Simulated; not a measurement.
**Single-point calculation of NbPd₃**

The run: single-point calculation of NbPd₃ (4 atoms in the cell). Method and program: DFT PBEsol, scalar-relativistic, plane waves, PAW, no spin polarisation.

The structure derives from an entry of the Crystallography Open Database. Figures and captions count atoms from 1; the log counts them from 0 in places.

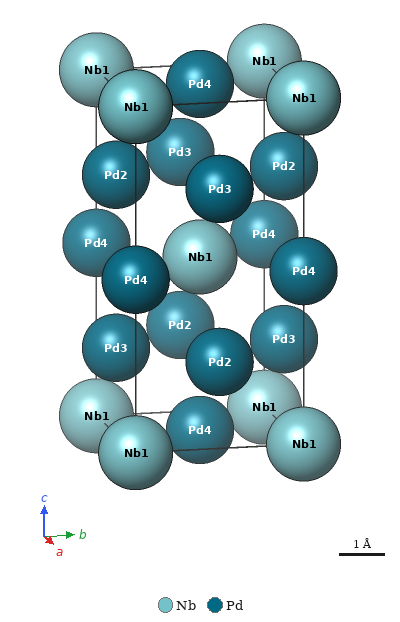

The structure (spheres-only view of the cell 2 times as large as that of the calculation, set on its symmetry axes, seen slightly off an axis; atoms are numbered from 1 in the order of the input). An atom can appear more than once, as a periodic image.

The input
```yaml
crystal:
  lattice:
    - [-1.935, 1.935, 3.98]
    - [1.935, -1.935, 3.98]
    - [1.935, 1.935, -3.98]
  atoms:
    - { symbol: Nb, position: [0.0, 0.0, 0.0] }
    - { symbol: Pd, position: [0.75, 0.25, 0.5] }
    - { symbol: Pd, position: [0.25, 0.75, 0.5] }
    - { symbol: Pd, position: [0.5, 0.5, 0.0] }
basis:
  ecutwfc: 420
kpoints:
  mp_grid: { grid: [6, 6, 6] }
hamiltonian:
  xc: pbesol
scf:
  occupations: { method: gaussian, width: 0.1 }
output:
  forces: true
  stress: true
  eigenvalues: true
```

Hardware: 1 thread of Arm Neoverse V2, 24 GiB of memory available, shared host.

Launched with:
```bash
dft run input.yaml --threads 1 --pin off --max-ram 3072MiB --backend cpu --events-out ev --progress --plain --runs-dir out
```

The program's output
```
Engine: dft, aarch64-unknown-linux-gnu
Pseudopotentials: kind: paw
Pseudopotential: Nb, paw, valence charge 13, recommended cutoff 420 eV (normal), Nb.paw
Pseudopotential: Pd, paw, valence charge 18, recommended cutoff 420 eV (normal), Pd.paw
Functional definition: PBEsol
  exchange = pbesol_x
  correlation = pbesol_c
Crystal: 4 atoms, lattice volume = 59.608 Å³
Basis set: ecut = 420 eV, 1177 PW (Γ), exchange–correlation on 72×72×72 points (8 copies of the dense FFT grid, shifted against one another)
Bands: 41, of which v1, the nominal top of the filled ones, is band 34 counted from 1 (33 counted from 0)
Symmetry: 16 space group operations
Space group: I4/mmm (ITA 139), of the structure as read, at distance tolerance 3.9e-5 Å
k-points: 30 of 216
Non-local potential: Nb, projectors of the file, l = 0: 3, l = 1: 2, l = 2: 2, l = 3: 1
Non-local potential: Pd, projectors of the file, l = 0: 2, l = 1: 2, l = 2: 2, l = 3: 1
PAW form: soft (Blöchl's): semilocal exchange-correlation on the pseudo side does not see the compensation charge
PAW frozen core: Nb, regenerated for the run's functional, and the local potential with it (the file was generated under x = pbe(κ = 0.804, μ = 0.2195149727645171), c = pbe(β = 0.06672455060314922))
PAW frozen core: Pd, regenerated for the run's functional, and the local potential with it (the file was generated under x = pbe(κ = 0.804, μ = 0.2195149727645171), c = pbe(β = 0.06672455060314922))
PAW one-centre angular grid: Nb, 590 points (default); XC on 64 Gauss nodes
PAW one-centre angular grid: Pd, 590 points (default); XC on 64 Gauss nodes
Initial density: superposition of atomic densities (neutral atoms: chi_scale 0, normalization atom), corrected by the library's trained network
Initial wavefunctions: pseudopotential atomic-orbital guess
Functional: x = pbesol(κ = 0.804, μ = 0.12345679012345678), c = pbesol(β = 0.046)
SCF iter   1: F=—  HF=-25217.290964 eV  |F-HF|=—  |Δ(HF+E_count)|=         —  Δρ=1.12e-2  dr2=7.68e-2  ethr=1.77e-3  ⟨swp⟩=5.5  Hψ=4588  notcnv=0
preconditioner: auto → Kerker (q_TF=auto, 2.782 Å⁻¹)  [metal: Δε(μ)=0.033 eV  Ē_g=6.871 eV  σ=0.100 eV  W_gap=0.18  n_scr=14 (ndim 8)  ℏωp=28.5 eV  f_vac=0.000  D(μ)=3.95/eV (n_scr^D=36)]
SCF iter   2: F=—  HF=-25217.278341 eV  |F-HF|=—  |Δ(HF+E_count)|=   1.26e-2  Δρ=4.21e-3  dr2=1.05e-2  ethr=1.15e-4  ⟨swp⟩=1.1  Hψ=1504  notcnv=0
SCF iter   3: F=—  HF=-25217.276171 eV  |F-HF|=—  |Δ(HF+E_count)|=   2.17e-3  Δρ=9.24e-4  dr2=3.78e-4  ethr=1.56e-5  ⟨swp⟩=2.1  Hψ=1438  notcnv=0
SCF iter   4: F=—  HF=-25217.276099 eV  |F-HF|=—  |Δ(HF+E_count)|=   7.27e-5  Δρ=1.70e-4  dr2=1.13e-5  ethr=5.64e-7  ⟨swp⟩=2.0  Hψ=1452  notcnv=0
SCF iter   5: F=—  HF=-25217.276098 eV  |F-HF|=—  |Δ(HF+E_count)|=   9.52e-7  Δρ=3.58e-5  dr2=7.23e-7  ethr=1.69e-8  ⟨swp⟩=2.2  Hψ=1800  notcnv=0
SCF iter   6: F=-25217.276098 eV  HF=-25217.276098 eV  |F-HF|=2.62e-8  |Δ(HF+E_count)|=   1.21e-7  Δρ=8.21e-6  dr2=4.01e-8  ethr=1.49e-10  ⟨swp⟩=7.3  Hψ=4392  notcnv=0
SCF 1 converged in 6 iterations: F = -25217.276098 eV  dr2 = 4.01e-8
  greatest PAW one-centre occupation: 0.999 electrons in one spin orbital (limit 2), on the Pd atom at site 3 (counted from 0), in its partial waves of l = 0
SCF converged after 6 iterations
Free energy (F): -25217.276098 eV
Harris-Foulkes:  -25217.276098 eV  (|F-HF|=2.62e-8)
Internal energy: -25217.256548 eV  (E = F + TS)
E sigma→0 (E₀):  -25217.266323 eV
Entropy (-TS):   -0.019550 eV (-4.887 meV/atom)
Fermi energy:    20.831925 eV
--- Per-component energies (eV) ---
  E_band       = -440.986146
  E_kinetic    = 1937.293783
  E_local      = -6025.465623  (includes V_loc(G=0)·N_el)
  E_nonlocal   = 773.575247
  E_hartree    = 2409.675985
  E_xc         = -680.607047
  E_vxc        = -850.096264  (∫ρ·V_xc dr)
  E_paw        = -14070.394795  (= ΣΔE_a)
  E_vpaw       = -1095.643420  (= ΣTr[D̂ρ^β])
  E_aug_tail   = 0.000650  (compensation charges beyond the density's cutoff)
  E_ewald      = -9562.431029
  E_core_change = 1.096281  (= ΣΔE_core)
  E_smearing   = -0.019550  (= −TS)
  E_closure    = -0.000000  (closes the sum)
  Σ components = -25217.276098   (vs F -25217.276098, Δ=0.00e0)
--- Forces (eV/Å), atoms counted from 1 ---
  atom   1  Nb     0.00000000     0.00000000     0.00000000
  atom   2  Pd     0.00000000     0.00000000     0.00000000
  atom   3  Pd    -0.00000000     0.00000000     0.00000000
  atom   4  Pd     0.00000000     0.00000000     0.00000000
  max |Σ_I F_I| component: 4.16e-17 eV/Å
--- Stress (GPa, compression-positive) ---
        1.094186       0.000000       0.000000
        0.000000       1.094186      -0.000000
        0.000000       0.000000       1.042115
  P = ⅓ Tr σ = 1.0768 GPa (10.768 kbar)
--- Band table (eV; the first three rows and the last of 30) ---
  k-point 0: bands = ["-63.9473", "-63.8987", "-63.8778", "-34.7477", "-29.7946", "-29.7441", "-29.7441", "-29.7301", "-29.7301", "-29.6911", "-29.5231", "-29.5231", "-29.4346", "-10.8101", "-10.8101", "-10.7970", "13.0174", "14.6935", "15.0519", "15.7717", "15.7760", "16.7573", "16.7573", "16.9949", "16.9949", "17.3431", "18.0367", "18.0367", "18.5537", "18.7592", "19.3753", "20.5133", "21.5126", "22.0062", "22.2317", "22.2317", "23.3620", "23.8735", "29.3568", "29.3568", "29.8188"]
  k-point 1: bands = ["-63.9409", "-63.9037", "-63.8792", "-34.7485", "-29.7888", "-29.7696", "-29.7467", "-29.7300", "-29.6873", "-29.6561", "-29.5798", "-29.5203", "-29.4382", "-10.8319", "-10.8176", "-10.7973", "13.7174", "15.0809", "15.5577", "16.1544", "16.1928", "16.3029", "16.4660", "17.0549", "17.1922", "17.6201", "17.9891", "17.9937", "18.4559", "18.7519", "19.0710", "20.0533", "20.2308", "21.3941", "21.4807", "22.1460", "22.6693", "26.0230", "27.7445", "27.9027", "28.7147"]
  k-point 2: bands = ["-63.9268", "-63.9135", "-63.8832", "-34.7479", "-29.8132", "-29.7980", "-29.7404", "-29.7279", "-29.6872", "-29.6202", "-29.5726", "-29.5161", "-29.4485", "-10.8527", "-10.8321", "-10.7976", "15.2944", "15.3788", "15.4186", "15.8103", "16.7073", "16.7113", "16.9977", "17.0099", "17.5034", "17.7529", "17.7635", "18.3082", "18.3434", "18.4138", "18.5701", "19.8640", "19.8857", "20.6660", "21.5110", "21.8823", "22.4855", "24.3658", "24.9262", "27.4483", "28.8797"]
  k-point 29: bands = ["-63.9384", "-63.8988", "-63.8867", "-34.7525", "-29.8088", "-29.8088", "-29.7302", "-29.6886", "-29.6539", "-29.6539", "-29.5344", "-29.5344", "-29.4938", "-10.8145", "-10.8059", "-10.8059", "14.5557", "14.7767", "15.0694", "15.0694", "15.1749", "15.2450", "15.9352", "16.2581", "18.0512", "18.5216", "18.5216", "18.7947", "19.3892", "19.3892", "19.5014", "19.7914", "20.5115", "22.4732", "22.8118", "23.0070", "23.0070", "23.7521", "23.8927", "23.8927", "31.7382"]
```

Results in brief

| quantity | value |
| --- | --- |
| outcome | converged |
| space group (tolerance 0.01 Å) | I4/mmm (139) |
| electrons treated | 67 |
| free energy | −25217.2761 eV |
| Fermi energy | 20.832 eV |
| gap on the k-point mesh | none (metallic) |
| pressure | 1.08 GPa |
| largest force (length of the vector) | under 0.001 eV/Å |
| wall time | 3 s |
| peak memory | 0.36 GiB |
